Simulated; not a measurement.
# Optical spectrum of Sn2SeO (model structure), level by level, part 2 of 2

How far do the settings move the optical read-outs of Sn2SeO (model structure)? The cell was made here by substitution or stacking, whether or not such a phase is known.

DFT, PBE, plane-wave PAW, default files, scalar-relativistic, independent-particle optical response without local fields.

So far. Step 5 (Coarser mesh, 4×6×1): The static polarisability stays at 4.37 Å, the least direct gap stays at 1.55 eV, the onset stays at 1.59 eV and the strongest peak stays at 3.19 eV, in 32 % of the base run's time. Step 7 (Scissors of 0.8 eV): The static polarisability goes from 4.37 to 3.55 Å, the least direct gap goes from 1.55 to 2.35 eV, the onset goes from 1.59 to 2.37 eV and the strongest peak goes from 3.19 to 3.99 eV, at about the same cost.

### Step 8. Settings drawn wide

A setting or two is moved away from the usual value to see whether the spectrum cares.

Contents of input.yaml:

```yaml
crystal:
  lattice:
    - [4.916236559, 0.0, 0.0]
    - [0.0, 3.7435483206, 0.0]
    - [0.0, 0.0, 29.3499260054]
  atoms:
    - { symbol: Sn, position: [-0.0246718622, 0.0, 0.2787389874] }
    - { symbol: Sn, position: [0.6411725396, 0.5, 0.3721581607] }
    - { symbol: Se, position: [0.3752385009, 0.5, 0.2901724973] }
    - { symbol: O, position: [0.8394260716, 0.0, 0.3485025214] }
  periodic: [true, true, false]
kpoints:
  mp_grid: { grid: [6, 7, 1] }
scf:
  occupations: { method: fixed }
  algorithm: direct_min
hamiltonian:
  xc: pbe
  pseudopotentials: { kind: paw }
output:
  optics:
    e_range: [0, 20]
    de: 0.05
    sigma: 0.1
    nscf_kmesh: { grid: [10, 12, 1] }
    bands: { spectra_wanted_up_to: 20 }
basis:
  ecutrho_ratio: 8
```

On the command line:

```
$ dft run input.yaml --threads 4 --pin off --max-ram 8192MiB --backend cpu --events-out ev --progress --plain --runs-dir out
```

Numbers of over 12 decimals in the logs are rounded to 6 here.

The log of the run:

```text
[...]
Crystal: 4 atoms, lattice volume = 540.161 Å³
Basis set: ecut = 420 eV, 10587 PW (Γ)
Bands: 30, of which v1, the nominal top of the filled ones, is band 25 counted from 1 (24 counted from 0)
[...]
k-points: 16 of 42 (time reversal used)
[...]
SCF 1 converged in 10 iterations: F = -18085.194154 eV  dr2 = 2.20e-13
[...]
SCF converged after 10 iterations
[...]
Free energy (F): -18085.194154 eV
[...]
Fermi energy:    -4.924267 eV
[...]
(head of the table of spectra)
# eps_inf(xx yy zz) = 2.871973 2.719178 2.008294
# eps_inf_bands = all
# eps_inf_summed_bands(xx yy zz) = 2.856422 2.704066 1.993051
# eps_inf_completed(xx yy zz) = 2.871973 2.719178 2.008294
# k_sum = mesh_cells
# eps2_relative_error = 0.0009
# eps_inf_relative_error = 0.0041
# f_sum_n_eff(xx yy zz) = 26.554319 26.865503 26.749039 of n_electrons = 50.000000
# f_sum_n_eff_momentum_only(xx yy zz) = 19.175531 19.303680 19.227352
# n_bands = 178
# n_bands_set_by = photon_energy
# valid_up_to_ev = 27.996030
# evaluated_top_ev = 77.550000
# all_electron_strengths = true
# band_completion = completed
# lanczos_steps = 5
# wanted_up_to_ev = 20.000000
# change_inside_cells = 0.0003 (estimated)
```

It took 97 s on 4 threads of AMD EPYC 9R45, shared host; peak memory 3.4 GiB.

Numbers from this step:

```
static polarisability along x                         : 4.372 Å
onset (0.5 % absorbance, or the direct gap if higher) : 1.587 eV
strongest absorbance peak                             : 3.189 eV
peak absorbance                                       : 16.72 %
least direct gap on the mesh                          : 1.551 eV
bands summed                                          : 178
spectra valid up to                                   : 28.00 eV
electrons in the f-sum                                : 26.55
```

The absorbance of the free sheet, E ∥ x has structure finer than the step of the table below, so its rows give means over 1 eV, whole bins alone (the curve runs from 0 to 20 eV). Peaks (eV: height): base run 2.6: 9.45, 3.2: 16.7, 3.9: 16.1, 4.7: 11.7, 5.1: 9.40, 7.3: 6.54; settings drawn wide 2.6: 9.45, 3.2: 16.7, 3.9: 16.1, 4.7: 11.7, 5.1: 9.41, 7.3: 6.56.

The runs together, line E ∥ x. Table of absorbance of the free sheet, E ∥ x by photon energy; means over each step:

| photon energy (eV) | base run (%) | settings drawn wide (%) |
| --- | --- | --- |
| 1 | 8.4e-4 | 8.5e-4 |
| 2 | 3.52 | 3.52 |
| 3 | 11.4 | 11.4 |
| 4 | 12.9 | 12.9 |
| 5 | 8.75 | 8.75 |
| 6 | 5.90 | 5.90 |
| 7 | 5.63 | 5.63 |
| 8 | 4.67 | 4.67 |
| 9 | 5.38 | 5.37 |
| 10 | 5.54 | 5.54 |
| 11 | 4.60 | 4.60 |
| 12 | 3.52 | 3.52 |
| 13 | 2.77 | 2.78 |
| 14 | 2.14 | 2.14 |
| 15 | 1.92 | 1.92 |
| 16 | 1.93 | 1.93 |
| 17 | 1.72 | 1.72 |
| 18 | 1.40 | 1.40 |
| 19 | 1.33 | 1.34 |

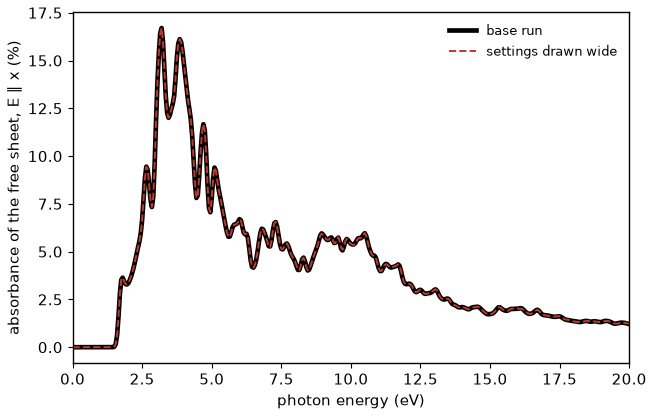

Absorbance of the free sheet, E ∥ x, plotted against photon energy.

The static polarisability stays at 4.37 Å, the least direct gap stays at 1.55 eV, the onset stays at 1.59 eV and the strongest peak stays at 3.19 eV, at about the same cost.

### Step 9. The ladder

Missteps, static runs and runs along another axis are left out of this table.

Times are for 4 threads of AMD EPYC 9R45, shared host. The runs compared:

| no. | run | static polarisability along x (Å) | least direct gap on the mesh (eV) | onset (0.5 % absorbance, or the direct gap if higher) (eV) | strongest absorbance peak (eV) | time | memory (GiB) |
| --- | --- | --- | --- | --- | --- | --- | --- |
| 1 | spectrum | 4.372 | 1.551 | 1.587 | 3.189 | 90 s | 3.3 |
| 2 | functional PBEsol | 4.522 | 1.509 | 1.556 | 3.177 | 90 s | 3.3 |
| 3 | coarser mesh, 4×6×1 | 4.370 | 1.551 | 1.587 | 3.189 | 29 s | 2.5 |
| 4 | scissors of 0.8 eV | 3.550 | 2.351 | 2.369 | 3.987 | 81 s | 3.1 |
| 5 | settings drawn wide | 4.372 | 1.551 | 1.587 | 3.189 | 97 s | 3.4 |

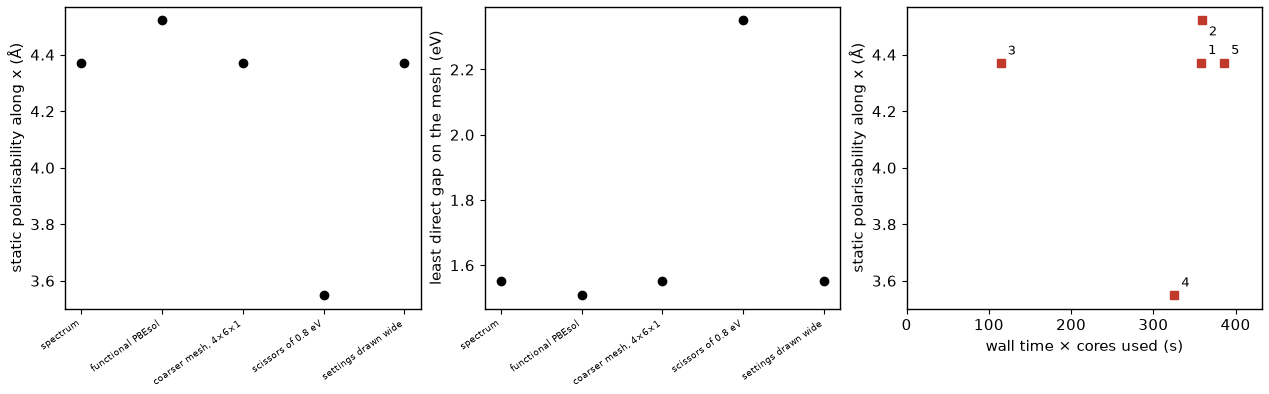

The series as plots; the last panel sets the first result against cost, with the runs numbered as in the table.

### Step 10. Results

- static polarisability along x: 4.37 Å
- onset (0.5 % absorbance, or the direct gap if higher): 1.59 eV
- strongest absorbance peak: 3.19 eV
- peak absorbance: 16.7 %

What this shows: The static polarisability, missteps apart, moves most in “scissors of 0.8 eV” (-19 %) and “functional PBEsol” (+3 %). It changes by under 1 % in “coarser mesh, 4×6×1” and “settings drawn wide”. In the base run the highest peak of the absorbance is 16.7 % of normally incident light, at 3.19 eV (E ∥ x, up to 20 eV). Across the runs of step 9 the static polarisability along x runs from 3.55 Å (scissors of 0.8 eV) to 4.52 Å (functional PBEsol), while the wall time spans a factor of 3.4. Excitons and phonon-assisted transitions are missing, and so are local fields; PBE gaps are as a rule too small, which pulls the onset down and the polarisability up. In the base run ε includes the program's bounded estimate of what the bands above those summed add. Spin-orbit coupling is left out although heavy atoms are present. In the base run the cell is 29.3 Å high, and the in-plane polarisability is (ε − 1) times that height over 4π; a run in another cell uses its own height.

[Logs are printed without paths, hosts, clocks, repeated set-up lines and the standing remarks that a program may print on its own settings, such as how far it seeks lower states.]

[Hosts, paths, dates, database ids (printed as entryN), source tags and the programs' standing remarks are cut or masked in the printed files.]
